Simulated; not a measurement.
## Moving the knobs of a GW run on Ta2O5 (Pmmm)

A base run on Ta2O5 (Pmmm), then changed inputs.

Method: G0W0 on LDA, plane waves, PAW; PAW set soft_1.

## Step 1: Starting point

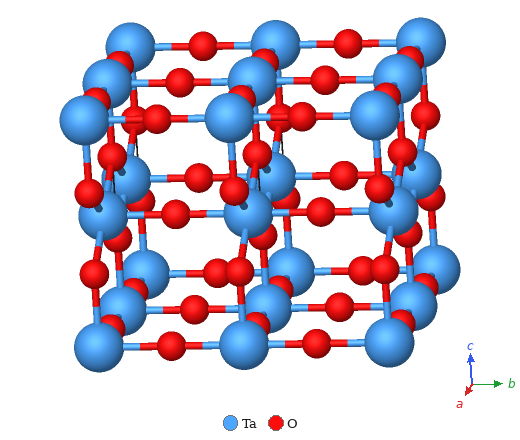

Start, viewed slightly off an axis; tantalum blue, oxygen red. 2×2×1 cells are drawn. Some periodic images of atoms are drawn too.

Geometry: measured cell, ions relaxed with LDA. The runs that relaxed it are not among those shown. Spin-orbit coupling is left out unless a step names it.

## Step 2: The base run: 4×4×2 mesh, 71 empty bands, screening to 50 eV, PAW set soft_1 files

Now the one-shot GW correction: screening in the RPA, then the self-energy of the levels asked for. This step takes PAW set soft_1 files.

The input, input.yaml:

```yaml
crystal:
  lattice:
    - [3.677, 0.0, 0.0]
    - [0.0, 3.897, 0.0]
    - [0.0, 0.0, 6.217]
  atoms:
    - { symbol: Ta, position: [0.5, 0.0, 0.5] }
    - { symbol: Ta, position: [0.0, 0.0, 0.0] }
    - { symbol: O, position: [0.0, 0.0, 0.3219126261] }
    - { symbol: O, position: [0.0, 0.0, 0.6780873739] }
    - { symbol: O, position: [0.5, 0.5, 0.5] }
    - { symbol: O, position: [0.5, 0.0, 0.0] }
    - { symbol: O, position: [0.0, 0.5, 0.0] }
kpoints:
  mp_grid: { grid: [4, 4, 2] }
hamiltonian:
  xc: lda
  pseudopotentials: { kind: paw, paw: { folder: soft_1 }, xc_functional: pbe }
scf:
  occupations: { method: fixed }
gw:
  n_empty_bands: 71
  ecut_chi: 50
  qp_bands: [v2, c2]
  qp_kpoints: band_edges
  screening: { model: contour_deformation }
```

Command:

```sh
$ dft run input.yaml --threads 3 --pin off --max-ram 92160MiB --backend cuda --events-out ev --progress --plain --runs-dir out --devices 1 --max-vram 13GiB
```

Numbers of over 12 decimals in the logs are rounded to 6 here.

The program printed:

```text
GPUs: using 1 of 1 available (devices: 1).
Engine: dft, x86_64-unknown-linux-gnu
Pseudopotentials: kind: paw
Pseudopotential: Ta, paw, valence charge 13, recommended cutoff 420 eV (normal), soft_1/Ta.paw
Pseudopotential: O, paw, valence charge 6, recommended cutoff 420 eV (normal), soft_1/O.paw
Functional definition: SPW92
  exchange = slater_x
  correlation = pw_c
device memory: the entry about to start is reckoned to put 1.3 GiB on a device that reports 56.3 GiB free (of which the cap on the GPU budget leaves the run 13.0 GiB)
GPU FFT provider: cuFFT
GPU libraries: cuBLAS 13.8.2, cuFFT 12.4.0, cuSOLVER 12.3.4
Crystal: 7 atoms, lattice volume = 89.085 Å³
Basis set: ecut = 420 eV, 1749 PW (Γ)
Bands: 35, of which v1, the nominal top of the filled ones, is band 28 counted from 1 (27 counted from 0)
Symmetry: 8 space group operations
Space group: Pmmm (ITA 47), of the structure as read, at distance tolerance 4.5e-5 Å
k-points: 18 of 32
Non-local potential: Ta, projectors of the file, l = 0: 3, l = 1: 2, l = 2: 2, l = 3: 1
Non-local potential: O, projectors of the file, l = 0: 2, l = 1: 2, l = 2: 1
PAW form: soft (Blöchl's): semilocal exchange-correlation on the pseudo side does not see the compensation charge
PAW frozen core: Ta, regenerated for the run's functional, and the local potential with it (the file was generated under x = pbe(κ = 0.804, μ = 0.219515), c = pbe(β = 0.066725))
PAW frozen core: O, regenerated for the run's functional, and the local potential with it (the file was generated under x = pbe(κ = 0.804, μ = 0.219515), c = pbe(β = 0.066725))
PAW one-centre angular grid: Ta, 590 points (default); XC on 64 Gauss nodes
PAW one-centre angular grid: O, 110 points (default); XC on 64 Gauss nodes
Initial density: superposition of atomic densities (chi_scale 0.1, normalization cell, long waves kept (reshape's long-wave potential 0.02 eV rms))
Initial wavefunctions: pseudopotential atomic-orbital guess
GPU buffer pool allocated for 30375 grid points (all kernels)
GPU transforms: local potential and band sums: pruned to the plane-wave sphere, on 25×27×45
Functional: x = slater, c = lda
SCF iter   1: F=—  HF=-22149.410162 eV  |F-HF|=—  |Δ(HF+E_count)|=         —  Δρ=7.26e-2  dr2=4.81e0  ethr=3.10e-3  ⟨swp⟩=3.9  Hψ=2257  notcnv=0  defer=51
preconditioner: auto → Resta (q_TF=auto, 2.525 Å⁻¹)  ε∞=5.9  [insulator: Δε(μ)=2.418 eV  Ē_g=11.243 eV  n_scr=20 (ndim 8)  ℏωp=24.9 eV  f_vac=0.012  ε∞_Penn≈5.9]
SCF iter   2: F=—  HF=-22148.415034 eV  |F-HF|=—  |Δ(HF+E_count)|=   9.95e-1  Δρ=3.79e-2  dr2=9.63e-1  ethr=3.10e-3  ⟨swp⟩=2.0  Hψ=1174  notcnv=0  defer=67
SCF iter   3: F=—  HF=-22148.179547 eV  |F-HF|=—  |Δ(HF+E_count)|=   2.35e-1  Δρ=1.63e-2  dr2=2.83e-1  ethr=1.72e-3  ⟨swp⟩=2.0  Hψ=855  notcnv=0  defer=81
[...]
E_kinetic    = 1609.278467
  E_local      = -3731.176799  (includes V_loc(G=0)·N_el)
  E_nonlocal   = 264.881191
  E_hartree    = 1355.055344
  E_xc         = -982.159590
  E_vxc        = -911.881725  (∫ρ·V_xc dr)
  E_paw        = -16875.547024  (= ΣΔE_a)
  E_vpaw       = -438.495924  (= ΣTr[D̂ρ^β])
  E_aug_tail   = 0.004152  (compensation charges beyond the density's cutoff)
  E_ewald      = -3789.445958
  E_core_change = 1.002601  (= ΣΔE_core)
  E_smearing   = -0.000000  (= −TS)
  E_closure    = 0.000000  (closes the sum)
  Σ components = -22148.107616   (vs F -22148.107616, Δ=0.00e0)
--- Band table (eV; the first three rows and the last of 18) ---
  k-point 0: bands = [... 24 lower, 7.2069, 7.8752, 7.8795, 8.0694, 9.0353, 9.4857, 9.9023, 10.8133, ... 3 higher]
  k-point 1: bands = [... 24 lower, 6.6778, 7.4276, 7.8492, 8.0648, 9.5044, 9.9516, 10.2189, 10.9535, ... 3 higher]
  k-point 2: bands = [... 24 lower, 6.5997, 7.2269, 7.4380, 7.7676, 9.1780, 10.8417, 11.0853, 11.2278, ... 3 higher]
  k-point 17: bands = [... 24 lower, 5.5425, 6.2569, 7.8494, 8.7401, 9.5806, 12.0074, 12.1177, 12.9439, ... 3 higher]
--- G₀W₀: contour deformation, 8 samples at zero and on the imaginary axis and 1 off it, 32 q-points, 71 empty bands' worth ---
  eigenvalues of the whole cell's RPA ε∞ on this k-mesh (on a slab, of 1 + 4πα/V) = 6.9410, 7.5467, 12.3840; static W/v taken at q = 0 is 0.116041
  gw.qp_kpoints: band_edges: 12 of 18 stored k-points solved, in 1 pass; an edge of the gap read off the rows below is read off those points alone
    valence top: of the k-points left out ik 11 came nearest to being solved in a further pass, in band 28 (counted from 1, as in the quasiparticle table): it holds the edge there only if its correction is more favourable than any solved in that band by at least 0.554 eV; those differ by 0.097 eV
    conduction bottom: of the k-points left out ik 15 came nearest to being solved in a further pass, in band 29 (counted from 1, as in the quasiparticle table): it holds the edge there only if its correction is more favourable than any solved in that band by at least 0.543 eV; those differ by 0.198 eV
    ik  band        ε_KS         Σx   Σc(E_QP)       V_xc       Z   E_QP_lin       E_QP  E_QP is
     0    27      7.8795   -26.0643     4.8878   -21.3411  0.6854     8.0394     8.0441  root
     0    28      8.0694   -26.2118     5.1620   -21.1083  0.6777     8.1271     8.1278  root
     0    29      9.0353   -11.1342    -5.0561   -17.4170  0.7263    10.2416    10.2621  root
     0    30      9.4857   -13.4201    -4.4569   -19.2982  0.7425    10.8879    10.9069  root
     1    27      7.8492   -27.6852     5.0737   -22.7107  0.7013     7.9468     7.9484  root
     1    28      8.0648   -26.2122     5.1665   -21.1038  0.6774     8.1222     8.1229  root
     1    29      9.5044   -13.4404    -4.4915   -19.3564  0.7417    10.9113    10.9289  root
     1    30      9.9516   -13.2234    -4.9802   -19.5022  0.6969    11.2066    11.2502  root
[...]
17    27      7.8494   -25.9778     5.0625   -21.0783  0.6838     8.0087     8.0124  root
    17    28      8.7401   -26.4093     5.1702   -21.3700  0.6884     8.8686     8.8710  root
    17    29      9.5806   -12.7095    -5.4938   -19.5674  0.6996    10.9149    10.9448  root
    17    30     12.0074   -15.9362    -4.7734   -22.1947  0.7215    13.4624    13.4925  root
[key lines of the parts left out:]
SCF converged after 12 iterations
Free energy (F): -22148.107616 eV
Fermi energy:    8.740122 eV
```

It took 19 s on 1 × NVIDIA H100 80GB HBM3 (shared by 6 runs) with 3 threads of AMD EPYC 7R13 (Zen 3), shared host; peak memory 1.1 GiB.

Numbers from this step:

```
bands summed                                 : 99
RPA ε∞ on this mesh (eigenvalues)            : 6.941, 7.547, 12.38
plane waves in the screening matrix          : 67
q-points in the mesh                         : 32
G0W0 gap on the mesh                         : 1.353 eV
k of the valence top                         : -0.5, -0.5, -0.5
k of the conduction bottom                   : -0.5, 0, 0
starting gap on the mesh                     : 0.1975 eV
Z at the valence top                         : 0.6884
Z at the conduction bottom                   : 0.7389
least direct G0W0 gap on the computed points : 1.487 eV
```

The gap on the mesh goes from 0.20 eV to 1.35 eV, a correction of +1.16 eV. Between the two edge states, bare exchange in place of the xc potential would open the gap by 10.71 eV, and correlation takes back 9.56 eV.

## Step 3: Variant: no symmetry

input.yaml, as its differences from that of step 2:

```diff
@@ -13,2 +13,3 @@
     - { symbol: O, position: [0.0, 0.5, 0.0] }
+  symmetry: { detect: false }
 kpoints:
@@ -21,4 +22,4 @@
 gw:
-  n_empty_bands: 71
-  ecut_chi: 50
+  n_empty_bands: 94
+  ecut_chi: 60
   qp_bands: [v2, c2]
```

The program printed:

```text
GPUs: using 1 of 1 available (devices: 1).
[...]
GPU FFT provider: cuFFT
GPU libraries: cuBLAS 13.8.2, cuFFT 12.4.0, cuSOLVER 12.3.4
Crystal: 7 atoms, lattice volume = 89.085 Å³
Basis set: ecut = 420 eV, 1749 PW (Γ)
Bands: 35, of which v1, the nominal top of the filled ones, is band 28 counted from 1 (27 counted from 0)
Symmetry: 1 space group operations
k-points: 20 of 32 (time reversal used)
[...]
GPU buffer pool allocated for 30375 grid points (all kernels)
[...]
SCF iter   1: F=—  HF=-22149.409125 eV  |F-HF|=—  |Δ(HF+E_count)|=         —  Δρ=7.25e-2  dr2=4.81e0  ethr=3.10e-3  ⟨swp⟩=4.2  Hψ=2389  notcnv=0  defer=71
[...]
SCF iter  12: F=-22148.107616 eV  HF=-22148.107616 eV  |F-HF|=7.56e-9  |Δ(HF+E_count)|=   3.60e-8  Δρ=3.68e-6  dr2=1.25e-8  ethr=1.79e-10  ⟨swp⟩=1.0  Hψ=1762  notcnv=0
SCF 1 converged in 12 iterations: F = -22148.107616 eV  dr2 = 1.25e-8
[...]
NSCF: frozen V_eff on 20 k-points, pencils in batches of 32, up to order 140
[...]
NSCF: frozen V_eff on 20 k-points
G₀W₀ screening: q 1/20
[... further progress lines ...]
[...]
SCF converged after 12 iterations
Free energy (F): -22148.107616 eV
[...]
Internal energy: -22148.107616 eV  (E = F + TS)
E sigma→0 (E₀):  -22148.107616 eV
Fermi energy:    8.740168 eV
[...]
--- Band table (eV; the first three rows and the last of 20) ---
  k-point 0: bands = [... 24 lower, 7.2069, 7.8752, 7.8795, 8.0694, 9.0353, 9.4857, 9.9023, 10.8133, ... 3 higher]
  k-point 1: bands = [... 24 lower, 6.6778, 7.4277, 7.8493, 8.0649, 9.5044, 9.9516, 10.2189, 10.9535, ... 3 higher]
  k-point 2: bands = [... 24 lower, 6.5998, 7.2270, 7.4379, 7.7676, 9.1780, 10.8417, 11.0853, 11.2278, ... 3 higher]
  k-point 19: bands = [... 24 lower, 5.5425, 6.2569, 7.8494, 8.7402, 9.5806, 12.0074, 12.1177, 12.9439, ... 3 higher]
[...]
0    27      7.8795   -26.0640     4.8753   -21.3408  0.6835     8.0274     8.0316  root
     0    28      8.0694   -26.2116     5.1460   -21.1082  0.6750     8.1115     8.1120  root
     0    29      9.0353   -11.1342    -5.1509   -17.4170  0.7246    10.1484    10.1672  root
     0    30      9.4857   -13.4201    -4.5691   -19.2982  0.7408    10.7743    10.7947  root
     1    27      7.8493   -27.6852     5.0630   -22.7107  0.6996     7.9365     7.9378  root
     1    28      8.0649   -26.2120     5.1500   -21.1037  0.6747     8.1061     8.1065  root
     1    29      9.5044   -13.4404    -4.6041   -19.3564  0.7400    10.7970    10.8163  root
     1    30      9.9516   -13.2234    -5.0797   -19.5022  0.6946    11.1133    11.1508  root
[...]
19    27      7.8494   -25.9778     5.0392   -21.0783  0.6813     7.9862     7.9891  root
    19    28      8.7402   -26.4093     5.1456   -21.3700  0.6854     8.8448     8.8465  root
    19    29      9.5806   -12.7095    -5.5952   -19.5674  0.6976    10.8132    10.8433  root
    19    30     12.0074   -15.9362    -4.8638   -22.1947  0.7194    13.3704    13.4021  root
```

Wall time 18 s (1 × NVIDIA H100 80GB HBM3 (shared by 6 runs) with 3 threads); peak memory 1.1 GiB.

The G0W0 gap on the mesh is 1.285 eV.

Against the base:

```csv
setting,base,variant
empty bands,71,94
screening cutoff (eV),50,60
symmetry detection,-,false
```

```csv
quantity,variant,base
starting gap on the mesh,0.197,0.198
G0W0 gap on the mesh,1.285,1.353
least direct G0W0 gap on the computed points,1.415,1.487
Z at the valence top,0.685,0.688
Z at the conduction bottom,0.737,0.739
```

## Step 4: Summary of results

```json
{
  "base": "1.35 eV, 19 s",
  "no symmetry": "1.29 eV, 18 s"
}
```

**Reading.** No symmetry: the gap moves by −0.07 eV. The variant differs from the base in empty bands, screening cutoff and symmetry detection together, so the change can't be laid to one of them. Symmetry itself changes the cost, not the physics. All runs here use a coarse mesh and modest cutoffs; they test settings and are not final values. The 4×4×2 mesh is coarse for this cell (its supercell is 12 Å along the shortest edge). The RPA ε∞ on it, from the LDA start, is 6.94, 7.55 and 12.38; such meshes misread the long-range screening, most where the gap is narrow. The many-body steps are scalar-relativistic: spin-orbit coupling is not in them.

[Paths, hosts, dates, memory and timing lines, banners, echoed tables and standing remarks are left out of the program output.]

[Logs are printed without paths, hosts, clocks, repeated set-up lines and the standing remarks that a program may print on its own settings, such as how far it seeks lower states.]

[Runs of the session that timed out or met a known fault of the program may be left out.]

[Cells called generated may have been cut or substituted from an entry of the Crystallography Open Database or the Materials Project.]

[Hosts, paths, dates, database ids (printed as entryN), source tags and the programs' standing remarks are cut or masked in the printed files.]
